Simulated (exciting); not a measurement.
# X-ray absorption near the S K edge of NaYS₂, electron and core hole interacting

NaYS₂ (space group R3̄m, No. 166); a = 3.960 Å and c = 19.867 Å. The absorbing S atom has three Y at 2.74 Å and three Na at 2.91 Å as nearest neighbours. The S K edge comes from the Bethe–Salpeter equation on LDA bands in exciting, an all-electron program, with 36 empty bands on 3 × 3 × 3 k-points and a Lorentzian half width of 0.45 eV. One curve leaves out the interaction between the excited electron and the core hole.

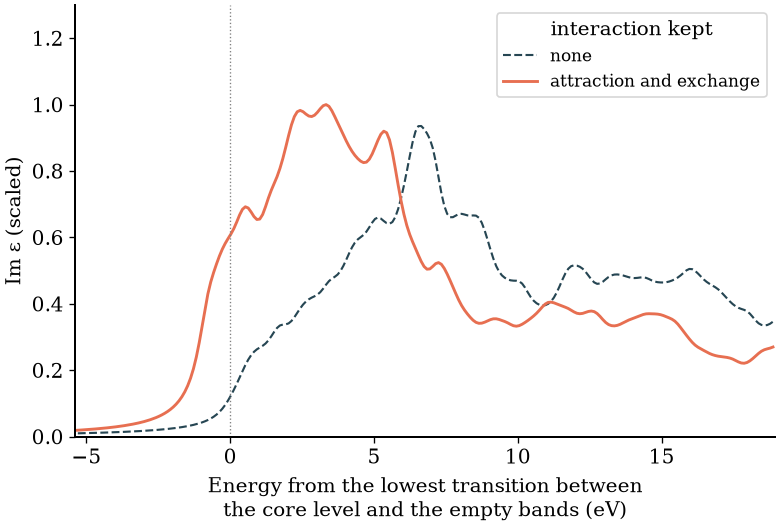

In the range drawn the curve without any interaction is highest at 6.6 eV, the one with the full interaction at 2.4 and 3.3 eV. Of the absorption drawn, the part below 3 eV rises from 11 to 30 %: the attraction between the electron and the hole moves weight down. The first bright line lies 0.8 eV below the plot's zero: there the electron is bound to the core hole, though the broadening merges the line with its neighbours. On 27 k-points such energies aren't converged. Fine structure above the first lines is partly a ripple of the mesh. The computed onset is no measured edge energy, so only energy differences are shown.

Wall times in the study that this comes from, which may hold more runs than are used here (exciting, LDA, LAPW, NaYS2, 4 atoms, k-mesh 3×3×3), on shared hosts:

| run | empty bands | hardware | runs | wall time |
| --- | --- | --- | --- | --- |
| SCF | – | 2 MPI ranks of Arm Neoverse V1 | 2 | 27 to 28 s each |
| core-level BSE | 36 | 2 MPI ranks of Arm Neoverse V1 | 1 | 18 min |
| independent-particle core spectrum, from stored matrix elements | 36 | 2 threads of Arm Neoverse V1 | 1 | 3 s |

Each time is that of one step. Some steps read the files of earlier runs, which need not all be listed here.
